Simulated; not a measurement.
System: MnAu2, space group I4/mmm.

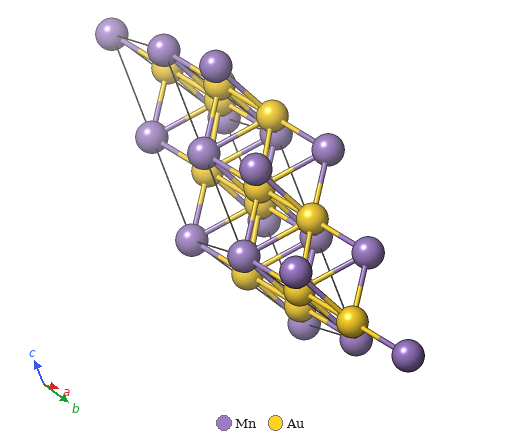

The structure (manganese light purple, gold yellow). 2×1×1 cells are drawn. Some periodic images of atoms are drawn too.

The structure is tetragonal, space group I4/mmm (No. 139). The conventional cell has a = 3.388 Å, b = 3.388 Å, c = 8.755 Å, α = 90.00°, β = 90.00°, γ = 90.00°. Nearest to Mn lie 10 Au at 2.78 to 2.97 Å. Nearest to Au lie 5 Mn at 2.78 to 2.97 Å and 5 Au at 2.81 to 2.86 Å. Farther neighbours are not listed.

```
Mn Au
1.0
    -1.69412    1.69412    4.37766
     1.69412   -1.69412    4.37766
     3.38824    3.38824   -8.75531
Mn Au
2 4
Direct
  0.00000 0.00000 0.00000
  0.00000 0.00000 0.50000
  0.66033 0.66033 0.00000
  0.66033 0.66033 0.50000
  0.33967 0.33967 0.00000
  0.33967 0.33967 0.50000
```

Method: PBEsol; plane-wave spin-polarised DFT, collinear, default PAW files, self-consistent single point. Settings: cutoff 420 eV, 16×16×8 k-mesh, Fermi-Dirac occupations, smearing width 0.15 eV, initial order antiferro q=(0,0,1/2) +-, supercell matrix ([1, 0, 0], [0, 1, 0], [0, 0, 2]), start orbitals atoms, starting moments 3.5 -3.5 0 0 0 0 μB. Functional: PBEsol. The cell is a computed entry of a database, at its computed volume; whether it is the phase that this substance takes at low temperature was not checked, so the results belong to this structure alone.

In doubt: warnings of the run leave room for a lower electronic state, so energies may not be the lowest and differences between runs may mislead.

What does the calculation give for the site moment?

Opposed moments of equal size cancel, so the cell has no net moment. Symmetry leaves 2 kinds of site among the 6 atoms, and equivalent atoms carry values of equal size. Of the site moment by atom, the largest in size is 3.90 μB, on Mn1.

Site moment by atom:

| atom | site moment (μB) |
| --- | --- |
| Mn1 | 3.90 |
| Mn2 | -3.90 |
| Au3 | 0.00 |
| Au4 | 0.00 |
| Au5 | 0.00 |
| Au6 | 0.00 |

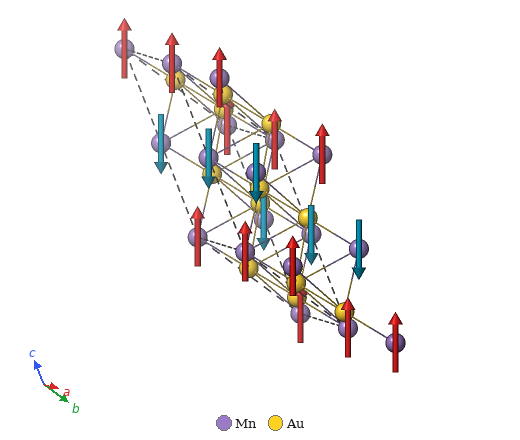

Site moment as arrows, the longest 3.90 μB. Up and down stand for the sign. Arrows give size and sign along the axis of quantisation, drawn up and down the page. The two directions have two colours. 2×1×1 cells are drawn.

Run time: 100 s on 4 threads of Arm Neoverse N1, shared host (SCF, PBEsol, spin-polarised, MnAu2, 6 atoms, k-mesh 16×16×8, cutoff 420 eV).

[Logs and program files are shortened in this print: banners, set-up blocks, solver, clock and traceback lines can be left out without a mark of their own.]

[Logs are printed without paths, hosts, clocks, repeated set-up lines and the standing remarks that a program may print on its own settings, such as how far it seeks lower states.]

[Hosts, paths, dates, database ids (printed as entryN), source tags and the programs' standing remarks are cut or masked in the printed files.]

[Where a cell is said to come from a database of computed structures, the database is the Materials Project.]
